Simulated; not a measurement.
# Charge states of N_O in MgO

N on an O site (N_O) in MgO (Fm3̄m), in a supercell of 54 atoms, by PBEsol. Formation energies are given with chemical potentials of the pure elements. For O that is the O-rich limit. Other conditions shift all charge states alike, by an amount that depends on the compounds of N too. The solid line is the lowest formation energy, dotted lines continue each charge state, and the slope is the charge.

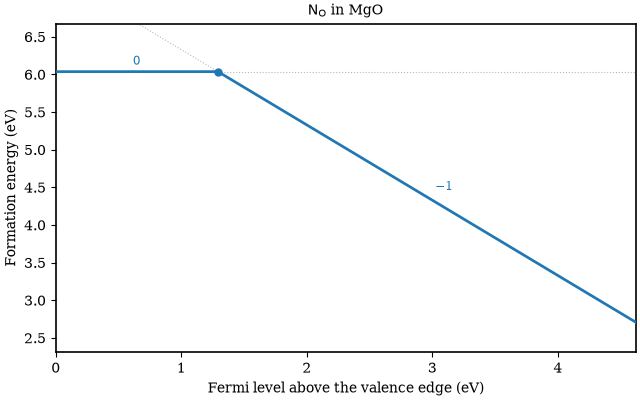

As the Fermi level rises through the gap, the lowest state goes 0 → −1. The transition level is ε(0/−1) = 1.29 eV above the valence edge.

Charge states from 0 to −1 were run. The corrections for finite cell size reach 0.25 eV. The gap of 4.62 eV is that of PBEsol, which is as a rule too small; with a hybrid functional levels can move by an eV or more too. N is taken from the pure element. If one of its compounds is more stable under these conditions, the defect costs more, by the same amount in every charge state.

Values given without a source come from calculations.

Wall times in the study that this comes from, which may hold more runs than are used here, all on 4 threads of Arm Neoverse V2, shared host:

| run | level | formula | atoms | charge | k-mesh | cutoff | wall time |
| --- | --- | --- | --- | --- | --- | --- | --- |
| relaxation of atoms | PBEsol | Mg27NO26 | 54 | -1 | 1×1×1 | 420 eV | 13 s |
| relaxation of atoms | PBEsol, spin-polarised | Mg27NO26 | 54 | 0 | 1×1×1 | 420 eV | 70 s |
| SCF and bands | PBEsol | MgO | 2 | 0 | 3×3×3 | 420 eV | 0.42 s |
| SCF, from a saved state | PBEsol | Mg27NO26 | 54 | -1 | 2×2×2 | 420 eV | 11 s |
| SCF, from a saved state | PBEsol, spin-polarised | Mg27NO26 | 54 | 0 | 2×2×2 | 420 eV | 26 s |
| SCF and fields at the nuclei, from a saved state | PBEsol, spin-polarised | Mg27NO26 | 54 | 0 | 2×2×2 | 420 eV | 88 s |
| SCF and bands | PBEsol | MgO | 2 | 0 | 6×6×6 | 420 eV | 0.53 s |
| place-levels (post-processing) | PBEsol | Mg27NO26 | 54 | 0 | – | – | 0.16 s |

Each time is that of one step. Some steps read the files of earlier runs, which need not all be listed here.
